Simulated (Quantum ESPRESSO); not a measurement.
# PbF2 (Fluorocronite): converging a phonon run, part 4 of 4

Wanted: convergence of the phonon frequencies of PbF2 (Fluorocronite).

Quantum ESPRESSO 7.5; DFT LDA, scalar-relativistic, plane waves, PseudoDojo norm-conserving pseudopotentials.

So far. Step 7 (The LO-TO splitting (1 0 0)): The field moves one mode, from 131 to 334 cm⁻¹; the others stay. Step 16 (Linear response at Γ, k mesh 8×8×8): The highest optical mode without the LO-TO term lies at 261.8 cm⁻¹, +0.0 from the run before, and the lowest at 131.3 cm⁻¹. The relaxed cell has a = 5.811 Å (conventional setting).

The database entry behind the starting cell differs from later determinations by our own check (0.1 to 0.3 % short, probably kX units), so it need not match the best structure at ambient conditions.

**17. Ground state, k mesh 12×12×12**

The input, scf.in:

```
&control
   calculation = 'scf'
   prefix = 'x'
   outdir = './tmp'
   pseudo_dir = './pseudo'
   tprnfor = .true.
   tstress = .true.
/
&system
   ibrav = 2
   celldm(1) = 10.98130646
   nat = 3
   ntyp = 2
   ecutwfc = 84.0
   occupations = 'fixed'
   nbnd = 16
/
&electrons
   conv_thr = 1.0d-12
   mixing_beta = 0.7
   electron_maxstep = 100
/
ATOMIC_SPECIES
 Pb    207.2000  Pb.upf
 F      18.9984  F.upf
ATOMIC_POSITIONS crystal
 Pb     0.000000000   0.000000000   0.000000000
 F      0.750000000   0.750000000   0.750000000
 F      0.250000000   0.250000000   0.250000000
K_POINTS automatic
 12 12 12 0 0 0
```

The run is started by

```console
$ OMP_NUM_THREADS=1 mpirun -n 4 pw.x -nk 4 -in scf.in > scf.out
```

Output:

```text
[banners, grids, parts of the stress and lines that vanish by symmetry left out]
[banner, memory and clock lines left out]
Program PWSCF v.7.5

[...]
kinetic-energy cutoff     =      84.0000  Ry
     charge density cutoff     =     336.0000  Ry
     scf convergence threshold =      1.0E-12
[...]
Exchange-correlation= SLA  PW   NOGX NOGC
                           (   1   4   0   0   0   0   0)
[...]
48 Sym. Ops., with inversion, found
[...]
number of k points=    72
[...]
End of self-consistent calculation
[...]
highest occupied, lowest unoccupied level (ev):     5.7715   10.0244
!    total energy              =    -239.00146686 Ry
[...]
convergence has been achieved in  16 iterations
[...]
atom    1 type  1   force =     0.00000000    0.00000000    0.00000000
     atom    2 type  2   force =     0.00000000    0.00000000    0.00000000
     atom    3 type  2   force =     0.00000000    0.00000000    0.00000000
     Total force =     0.000000     Total SCF correction =     0.000000
[...]
total   stress  (Ry/bohr**3)                   (kbar)     P=       -0.06
[...]
XML data file, charge density, pseudopotentials, collected wavefunctions
```

The job ended after 35 s (4 MPI ranks of Arm Neoverse V1, shared host; 2.3 min of CPU time).

**18. Linear response at Γ, k mesh 12×12×12**

It starts from a fresh copy of the ground state of step 17.

The input, ph.in:

```
phonons
&inputph
   prefix = 'x'
   outdir = './tmp'
   fildyn = 's.dyn'
   tr2_ph = 1.0d-18
   epsil = .true.
/
0.000000000000 0.000000000000 0.000000000000
```

The run is started by

```console
$ OMP_NUM_THREADS=1 mpirun -n 4 ph.x -nk 4 -in ph.in > ph.out
```

Output:

```text
[banners, grids, parts of the stress and lines that vanish by symmetry left out]
[banner, memory and clock lines left out]
Program PHONON v.7.5

[...]
Exchange-correlation= PW
                           (   1   4   0   0   0   0   0)
[...]
kinetic-energy cut-off    =      84.0000  Ry
     charge density cut-off    =     336.0000  Ry
     convergence threshold     =      1.0E-18
[...]
Exchange-correlation= PW
                           (   1   4   0   0   0   0   0)
[...]
q = (   0.0000000   0.0000000   0.0000000 )
     49 Sym.Ops. (with q -> -q+G )
     G cutoff = 1026.3313  (  34333 G-vectors)     FFT grid: ( 45, 45, 45)
     number of k points=    72
[...]
Mode symmetry, O_h (m-3m)  point group:
[...]
Dielectric constant
[...]
End of electric fields calculation
          Dielectric constant in cartesian axis
          (       3.444202417      -0.000000000      -0.000000000 )
[...]
Effective charges Sum: Mean:        0.00025
[...]
Effective charges (d Force / dE) in cartesian axis with asr applied:
           atom    1  Pb    Mean Z*:        3.22624
[...]
atom    2  F     Mean Z*:       -1.61312
[...]
atom    3  F     Mean Z*:       -1.61312
[...]
q = (    0.000000000   0.000000000   0.000000000 )
[...]
freq (    1) =      -0.015350 [THz] =      -0.512011 [cm-1]
     freq (    2) =      -0.015350 [THz] =      -0.512011 [cm-1]
     freq (    3) =      -0.015350 [THz] =      -0.512011 [cm-1]
     freq (    4) =       3.936739 [THz] =     131.315483 [cm-1]
     freq (    5) =       3.936739 [THz] =     131.315483 [cm-1]
     freq (    6) =       3.936739 [THz] =     131.315483 [cm-1]
     freq (    7) =       7.849216 [THz] =     261.821648 [cm-1]
     freq (    8) =       7.849216 [THz] =     261.821648 [cm-1]
     freq (    9) =       7.849216 [THz] =     261.821648 [cm-1]
[...]
Mode symmetry, O_h (m-3m)  point group:
     freq (   1-   3) =         -0.5  [cm-1]   --> T_1u G_15  G_4- I
     freq (   4-   6) =        131.3  [cm-1]   --> T_1u G_15  G_4- I
     freq (   7-   9) =        261.8  [cm-1]   --> T_2g G_25' G_5+ R
```

Elapsed: 15 min, on 4 MPI ranks; 59 min of CPU time.

The highest optical mode without the LO-TO term lies at 261.8 cm⁻¹, +0.0 from the run before, and the lowest at 131.3 cm⁻¹.

**19. The series together: k divisions**

No sum rule. Series, by row:

```csv
k divisions (longest),mode 1 (cm⁻¹),mode 2 (cm⁻¹),mode 3 (cm⁻¹),mode 4 (cm⁻¹),mode 5 (cm⁻¹),mode 6 (cm⁻¹),mode 7 (cm⁻¹),mode 8 (cm⁻¹),mode 9 (cm⁻¹),mean ε∞,pressure (GPa),CPU time (s)
2,-1.16,-1.16,-1.16,108.8,108.8,108.8,272.6,272.6,272.6,3.877,0.51,236.4
3,-0.66,-0.66,-0.66,130.4,130.4,130.4,260.2,260.2,260.2,3.429,0,237.2
4,-1.21,-1.21,-1.21,131.2,131.2,131.2,261.9,261.9,261.9,3.451,0,444.4
6,-0.97,-0.97,-0.97,131.3,131.3,131.3,261.8,261.8,261.8,3.444,-0.01,831.3
8,-0.71,-0.71,-0.71,131.3,131.3,131.3,261.8,261.8,261.8,3.444,-0.01,1535
12,-0.51,-0.51,-0.51,131.3,131.3,131.3,261.8,261.8,261.8,3.444,-0.01,3660
```

Shifts of the modes along the series. Frequency less that of the tightest run against k divisions:

```csv
k divisions,optical mode 1 (cm⁻¹),optical mode 4 (cm⁻¹)
2.00,-22.5,10.8
3.00,-0.91,-1.61
4.00,-0.17,0.08
6.00,-0.06,-0.03
8.00,-0.04,-0.02
12.00,0,0
```

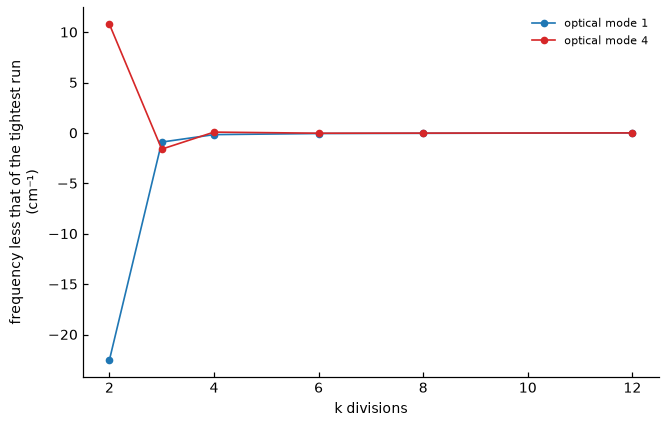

Frequency less that of the tightest run, plotted against k divisions.

The optical modes lie up to 22.5 cm⁻¹ from the reference run of the series, and 0.04 cm⁻¹ in the run next to it. These are the frequencies of ph.x before the sum rule.

**20. Summary of results**

```json
{"space group after relaxation": "Fm-3m", "volume per atom": "16.4 Å³", "gap on the k-mesh": "4.25 eV", "highest optical zone-centre mode (no LO-TO term)": "261.8 cm⁻¹", "lowest optical zone-centre mode": "131.3 cm⁻¹", "highest mode moved by the LO-TO term": "334.1 cm⁻¹", "mean high-frequency dielectric constant": "3.44", "largest Born charge in size (third of the trace)": "3.23 e", "mean static dielectric constant": "22.3", "imaginary optical modes at the zone centre (no q mesh in this session)": "none", "shift between the two tightest values of k divisions": "0.040 cm⁻¹"}
```

**Reading.** The step to the tightest k divisions moves no mode (acoustic ones at Γ apart) by more than 0.05 cm⁻¹, and from k divisions 4 on these modes hold within 1 cm⁻¹ of the tightest run. Over the series in k divisions the highest listed mode runs from 260.2 to 272.6 cm⁻¹ and the CPU time spans a factor of 15. At the LDA level the optical modes of PbF2 (Fluorocronite) at the zone centre (no LO-TO term) run from 131 to 262 cm⁻¹. Along the directions run, the highest mode that the macroscopic field moves lies at 334 cm⁻¹. Lattice motion raises the mean dielectric constant from 3.444 to 22.31. The Born charge of Pb is 3.227 e against a formal charge of +2: displacements drive charge along the bonds, a mark of mixed ionic and covalent bonding and of large LO-TO splittings. Of the 6 optical modes, 3 are infrared active alone and 3 are Raman active alone; inversion symmetry keeps the two sets apart. These are harmonic frequencies at zero temperature: anharmonic shifts and linewidths and thermal expansion are left out. Spin-orbit coupling is left out, which can matter for the heavy elements here.

[Host names and launcher messages were left out of these logs when they were recorded.]

[Logs are printed without paths, hosts, clocks, repeated set-up lines and the standing remarks that a program may print on its own settings, such as how far it seeks lower states.]

[Hosts, paths, dates, database ids (printed as entryN), source tags and the programs' standing remarks are cut or masked in the printed files.]
